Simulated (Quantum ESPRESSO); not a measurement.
**CdF2: band edges, effective masses and transport**

Aim: where do the bands of CdF2 have their extrema, how heavy are electrons and holes, and what Seebeck coefficient follows?

Program: Quantum ESPRESSO 7.5. Level of theory: DFT LDA, scalar-relativistic, plane waves, GBRV ultrasoft pseudopotentials. Results are calculated unless marked as measured.

## Step 1: The structure

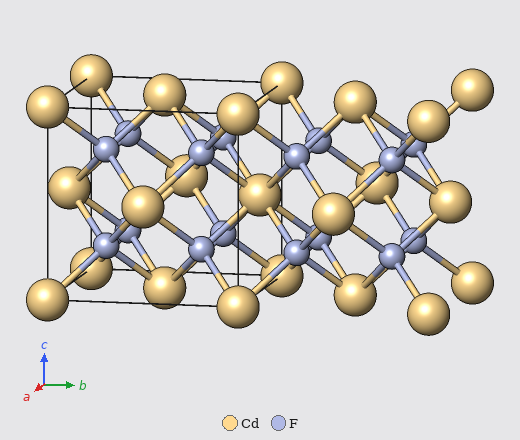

The starting structure, seen slightly off an axis (cadmium orange, fluorine light blue). 1×2×1 cells are drawn. This picture shows the conventional cell, with its axes. Some periodic images of atoms are drawn too.

## Step 2: A first look on a coarse mesh

A cheap first run: it tells metal from semiconductor and sets the mesh and the occupations of what follows.

Input file probe.in:

```
&control
   calculation = 'scf'
   prefix = 'x'
   outdir = './tmp'
   pseudo_dir = './pseudo'
   tprnfor = .true.
   tstress = .true.
   verbosity = 'high'
/
&system
   ibrav = 0
   nat = 3
   ntyp = 2
   ecutwfc = 45.0
   ecutrho = 270.0
   occupations = 'smearing'
   smearing = 'gaussian'
   degauss = 0.01
/
&electrons
   conv_thr = 1.0d-07
   mixing_beta = 0.7
   electron_maxstep = 100
/
ATOMIC_SPECIES
 Cd    112.4140  Cd.upf
 F      18.9984  F.upf
CELL_PARAMETERS angstrom
     0.000000000    2.694000000    2.694000000
     2.694000000    0.000000000    2.694000000
     2.694000000    2.694000000    0.000000000
ATOMIC_POSITIONS crystal
 Cd     0.000000000   0.000000000   0.000000000
 F      0.250000000   0.250000000   0.250000000
 F      0.750000000   0.750000000   0.750000000
K_POINTS automatic
 6 6 6 0 0 0
```

Run with:

```sh
$ OMP_NUM_THREADS=1 mpirun -n 4 pw.x -nk 4 -in probe.in > probe.out
```

The log of the run:

```text
Program PWSCF v.7.5

     This program is part of the open-source Quantum ESPRESSO suite
     for quantum simulation of materials; please cite
         "P. Giannozzi et al., J. Phys.:Condens. Matter 21 395502 (2009);
         "P. Giannozzi et al., J. Phys.:Condens. Matter 29 465901 (2017);
         "P. Giannozzi et al., J. Chem. Phys. 152 154105 (2020);
     in publications or presentations arising from this work. More details at

     Message from routine setup:
     using ibrav=0 with symmetry is DISCOURAGED, use correct ibrav instead

     G-vector sticks info
     --------------------
     sticks:   dense  smooth     PW     G-vecs:    dense   smooth      PW
     Sum         955     649    199                19795    10849    1837

     Using Slab Decomposition

     bravais-lattice index     =            0
     lattice parameter (alat)  =       7.1997  a.u.
     unit-cell volume          =     263.8878 (a.u.)^3
     number of atoms/cell      =            3
     number of atomic types    =            2
     number of electrons       =        26.00
     number of Kohn-Sham states=           17
     kinetic-energy cutoff     =      45.0000  Ry
     charge density cutoff     =     270.0000  Ry
     scf convergence threshold =      1.0E-07
     mixing beta               =       0.7000
     number of iterations used =            8  plain     mixing
     Exchange-correlation=  SLA  PZ   NOGX NOGC
                           (   1   1   0   0   0   0   0)

     celldm(1)=   7.199651  celldm(2)=   0.000000  celldm(3)=   0.000000
     celldm(4)=   0.000000  celldm(5)=   0.000000  celldm(6)=   0.000000

     crystal axes: (cart. coord. in units of alat)
               a(1) = (   0.000000   0.707107   0.707107 )
               a(2) = (   0.707107   0.000000   0.707107 )
               a(3) = (   0.707107   0.707107   0.000000 )

     reciprocal axes: (cart. coord. in units 2 pi/alat)
               b(1) = ( -0.707107  0.707107  0.707107 )
               b(2) = (  0.707107 -0.707107  0.707107 )
               b(3) = (  0.707107  0.707107 -0.707107 )

     PseudoPot. # 1 for Cd read from file:
     ./pseudo/Cd.upf
     Pseudo is Ultrasoft + core correction, Zval = 12.0
     Using radial grid of  889 points,  6 beta functions with:
                l(1) =   0
                l(2) =   0
                l(3) =   1
                l(4) =   1
                l(5) =   2
                l(6) =   2
     Q(r) pseudized with  6 coefficients,  rinner =    1.000   1.000   1.000
                                                       1.000   1.000

     PseudoPot. # 2 for F  read from file:
     ./pseudo/F.upf
     Pseudo is Ultrasoft, Zval =  7.0
     Using radial grid of  799 points,  4 beta functions with:
                l(1) =   0
                l(2) =   0
                l(3) =   1
                l(4) =   1
     Q(r) pseudized with  8 coefficients,  rinner =    0.950   0.950   0.950

     atomic species   valence    mass     pseudopotential
     Cd               12.00   112.41400     Cd( 1.00)
     F                 7.00    18.99840     F ( 1.00)

     48 Sym. Ops., with inversion, found

                                    s                        frac. trans.

      isym =  1     identity

 cryst.   s( 1) = (     1          0          0      )
                  (     0          1          0      )
                  (     0          0          1      )

 cart.    s( 1) = (  1.0000000 -0.0000000  0.0000000 )
                  ( -0.0000000  1.0000000  0.0000000 )
                  ( -0.0000000  0.0000000  1.0000000 )

      isym =  2     180 deg rotation - cart. axis [0,0,1]

 cryst.   s( 2) = (     0          1         -1      )
                  (     1          0         -1      )
                  (     0          0         -1      )

 cart.    s( 2) = ( -1.0000000  0.0000000  0.0000000 )
                  (  0.0000000 -1.0000000  0.0000000 )
                  (  0.0000000 -0.0000000  1.0000000 )

      isym =  3     180 deg rotation - cart. axis [0,1,0]

 cryst.   s( 3) = (     0         -1          1      )
                  (     0         -1          0      )
                  (     1         -1          0      )

 cart.    s( 3) = ( -1.0000000 -0.0000000 -0.0000000 )
                  (  0.0000000  1.0000000 -0.0000000 )
                  (  0.0000000  0.0000000 -1.0000000 )

      isym =  4     180 deg rotation - cart. axis [1,0,0]

 cryst.   s( 4) = (    -1          0          0      )
                  (    -1          0          1      )
                  (    -1          1          0      )

 cart.    s( 4) = (  1.0000000  0.0000000 -0.0000000 )
                  ( -0.0000000 -1.0000000 -0.0000000 )
                  ( -0.0000000 -0.0000000 -1.0000000 )

      isym =  5     180 deg rotation - cart. axis [1,1,0]

 cryst.   s( 5) = (    -1          0          1      )
[...]
cart.    s( 5) = ( -0.0000000  1.0000000 -0.0000000 )
[...]
isym =  6     180 deg rotation - cart. axis [1,-1,0]

 cryst.   s( 6) = (     0         -1          0      )
[...]
cart.    s( 6) = (  0.0000000 -1.0000000 -0.0000000 )
[...]
isym =  7      90 deg rotation - cart. axis [0,0,-1]

 cryst.   s( 7) = (     0          1          0      )
[...]
cart.    s( 7) = (  0.0000000  1.0000000  0.0000000 )
[...]
isym =  8      90 deg rotation - cart. axis [0,0,1]

 cryst.   s( 8) = (     1          0         -1      )
[...]
cart.    s( 8) = ( -0.0000000 -1.0000000  0.0000000 )
[...]
isym =  9     180 deg rotation - cart. axis [1,0,1]

 cryst.   s( 9) = (    -1          1          0      )
[...]
cart.    s( 9) = (  0.0000000  0.0000000  1.0000000 )
[...]
isym = 10     180 deg rotation - cart. axis [-1,0,1]

 cryst.   s(10) = (     0          0         -1      )
[...]
cart.    s(10) = ( -0.0000000  0.0000000 -1.0000000 )
[...]
isym = 11      90 deg rotation - cart. axis [0,1,0]

 cryst.   s(11) = (     0          0          1      )
[...]
cart.    s(11) = ( -0.0000000 -0.0000000  1.0000000 )
[...]
isym = 12      90 deg rotation - cart. axis [0,-1,0]

 cryst.   s(12) = (     1         -1          0      )
[...]
cart.    s(12) = (  0.0000000 -0.0000000 -1.0000000 )
[...]
isym = 13     180 deg rotation - cart. axis [0,1,1]

[...]
1.9633   2.4240   2.4240   3.9808   3.9808  11.2526  13.1120  18.4547
    18.4547

     occupation numbers
     1.0000   1.0000   1.0000   1.0000   1.0000   1.0000   1.0000   1.0000
     1.0000   1.0000   1.0000   1.0000   1.0000   0.0000   0.0000   0.0000
     0.0000

          k = 0.2357 0.0000-0.0000 (  1335 PWs)   bands (ev):

[...]
17.0843

     occupation numbers
[...]
0.0000

          k = 0.3536 0.1179-0.1179 (  1338 PWs)   bands (ev):

[...]
17.7007

     occupation numbers
[...]
0.0000

          k =-0.2357-0.4714 0.4714 (  1348 PWs)   bands (ev):

[...]
18.3597

     occupation numbers
[...]
0.0000

          k =-0.1179-0.3536 0.3536 (  1347 PWs)   bands (ev):

[...]
18.4311

     occupation numbers
[...]
0.0000

          k = 0.0000-0.2357 0.2357 (  1354 PWs)   bands (ev):

[...]
occupation numbers
[...]
k = 0.4714 0.0000-0.0000 (  1347 PWs)   bands (ev):

[...]
occupation numbers
[...]
k =-0.1179-0.5893 0.5893 (  1343 PWs)   bands (ev):

[...]
occupation numbers
[...]
k =-0.0000-0.4714 0.4714 (  1316 PWs)   bands (ev):

[...]
occupation numbers
[...]
k =-0.7071 0.0000 0.0000 (  1362 PWs)   bands (ev):

[...]
18.2455

     occupation numbers
[...]
0.0000

          k =-0.2357-0.4714 0.7071 (  1348 PWs)   bands (ev):

[...]
17.6509

     occupation numbers
[...]
0.0000

          k =-0.1179-0.3536 0.5893 (  1338 PWs)   bands (ev):

   -15.5077 -15.4898  -0.7424  -0.5171  -0.1696  -0.0591   0.0990   0.8430
     1.8951   2.5698   2.8155   3.7999   4.2292  11.8478  14.2801  16.3132
    17.1472

     occupation numbers
     1.0000   1.0000   1.0000   1.0000   1.0000   1.0000   1.0000   1.0000
     1.0000   1.0000   1.0000   1.0000   1.0000   0.0000   0.0000   0.0000
     0.0000

          k =-0.7071 0.2357 0.0000 (  1336 PWs)   bands (ev):

   -15.5644 -15.4185  -0.8485  -0.2416  -0.1823  -0.1344   0.0438   0.8531
     1.6711   2.0770   3.4847   3.7259   4.3302  12.1087  14.6776  15.5025
    16.8251

     occupation numbers
     1.0000   1.0000   1.0000   1.0000   1.0000   1.0000   1.0000   1.0000
     1.0000   1.0000   1.0000   1.0000   1.0000   0.0000   0.0000   0.0000
     0.0000

     the Fermi energy is     5.8737 ev

!    total energy              =    -211.79043244 Ry
     estimated scf accuracy    <          3.0E-10 Ry
     smearing contrib. (-TS)   =      -0.00000000 Ry
     internal energy E=F+TS    =    -211.79043244 Ry

     The total energy is F=E-TS. E is the sum of the following terms:
     one-electron contribution =     -60.17899443 Ry
     hartree contribution      =      51.65878128 Ry
     xc contribution           =     -57.34568164 Ry
     ewald contribution        =    -145.92453765 Ry

     convergence has been achieved in   7 iterations

     negative rho (up, down):  2.093E-02 0.000E+00

     Forces acting on atoms (cartesian axes, Ry/au):

     atom    1 type  1   force =     0.00000000    0.00000000   -0.00000000
     atom    2 type  2   force =    -0.00000000   -0.00000000   -0.00000000
     atom    3 type  2   force =     0.00000000    0.00000000    0.00000000
     The non-local contrib.  to forces
     atom    1 type  1   force =     0.00000000   -0.00000000   -0.00000000
     atom    2 type  2   force =    -0.00000000    0.00000000    0.00000000
     atom    3 type  2   force =    -0.00000000   -0.00000000    0.00000000
     The ionic contribution  to forces
     atom    1 type  1   force =    -0.00000000   -0.00000000   -0.00000000
     atom    2 type  2   force =     0.00000000    0.00000000   -0.00000000
     atom    3 type  2   force =    -0.00000000    0.00000000   -0.00000000
     The local contribution  to forces
     atom    1 type  1   force =    -0.00000000    0.00000000   -0.00000000
     atom    2 type  2   force =     0.00000000    0.00000000    0.00000000
     atom    3 type  2   force =     0.00000000    0.00000000    0.00000000
     The core correction contribution to forces
     atom    1 type  1   force =    -0.00000000   -0.00000000   -0.00000000
     atom    2 type  2   force =     0.00000000    0.00000000    0.00000000
     atom    3 type  2   force =     0.00000000    0.00000000    0.00000000
     The Hubbard contrib.    to forces
     atom    1 type  1   force =     0.00000000    0.00000000    0.00000000
     atom    2 type  2   force =     0.00000000    0.00000000    0.00000000
     atom    3 type  2   force =     0.00000000    0.00000000    0.00000000
     The SCF correction term to forces
     atom    1 type  1   force =    -0.00000000    0.00000000    0.00000000
     atom    2 type  2   force =    -0.00000000    0.00000000    0.00000000
     atom    3 type  2   force =     0.00000000   -0.00000000   -0.00000000

     Total force =     0.000000     Total SCF correction =     0.000000

     Computing stress (Cartesian axis) and pressure

     negative rho (up, down):  2.093E-02 0.000E+00
          total   stress  (Ry/bohr**3)                   (kbar)     P=      -50.86
  -0.00034571  -0.00000000  -0.00000000          -50.86       -0.00       -0.00
  -0.00000000  -0.00034571  -0.00000000           -0.00      -50.86       -0.00
  -0.00000000  -0.00000000  -0.00034571           -0.00       -0.00      -50.86

     kinetic stress (kbar)  23615.93      0.00      0.00
                                0.00  23615.93      0.00
                                0.00      0.00  23615.93

     local   stress (kbar)   1817.11      0.00      0.00
                                0.00   1817.11      0.00
                                0.00      0.00   1817.11

     nonloc. stress (kbar)   -904.22      0.00     -0.00
                                0.00   -904.22     -0.00
                               -0.00     -0.00   -904.22

     hartree stress (kbar)   9599.12      0.00     -0.00
                                0.00   9599.12      0.00
                               -0.00      0.00   9599.12

     exc-cor stress (kbar)   6629.09      0.00      0.00
                                0.00   6629.09      0.00
                                0.00      0.00   6629.09

     corecor stress (kbar) -13692.53     -0.00     -0.00
                               -0.00 -13692.53      0.00
                               -0.00      0.00 -13692.53

     ewald   stress (kbar) -27115.36      0.00      0.00
                                0.00 -27115.36      0.00
                                0.00      0.00 -27115.36

     hubbard stress (kbar)      0.00      0.00      0.00
                                0.00      0.00      0.00
                                0.00      0.00      0.00

     DFT-D   stress (kbar)      0.00      0.00      0.00
[...]
XDM     stress (kbar)      0.00      0.00      0.00
[...]
dft-nl  stress (kbar)      0.00      0.00      0.00
                                0.00      0.00      0.00
                                0.00      0.00      0.00

     TS-vdW  stress (kbar)      0.00      0.00      0.00
                                0.00      0.00      0.00
                                0.00      0.00      0.00

     MDB     stress (kbar)      0.00      0.00      0.00
                                0.00      0.00      0.00
                                0.00      0.00      0.00

     3D-RISM stress (kbar)      0.00      0.00      0.00
                                0.00      0.00      0.00
                                0.00      0.00      0.00

     Writing all to output data dir ./tmp/x.save/ :
     XML data file, charge density, pseudopotentials, collected wavefunctions

   JOB DONE.
```

The job ended after 2 s (4 MPI ranks of Arm Neoverse V2, shared host; peak memory 0.08 GiB; 7.6 s of CPU time).

This step gave:

* free energy: -2881.5556 eV
* energy per atom: -960.5185 eV
* volume per atom: 13.03 Å³
* pressure: -5.086 GPa
* gap on the ground-state mesh: 2.776 eV

The cell starts stretched (-5.1 GPa), and the mesh shows a gap of 2.78 eV.

(Part 1 of 6 ends here.)

[Launcher and loader lines and one remark on files are left out of these logs.]

[Logs are printed without paths, hosts, clocks, repeated set-up lines and the standing remarks that a program may print on its own settings, such as how far it seeks lower states.]

[Hosts, paths, dates, database ids (printed as entryN), source tags and the programs' standing remarks are cut or masked in the printed files.]
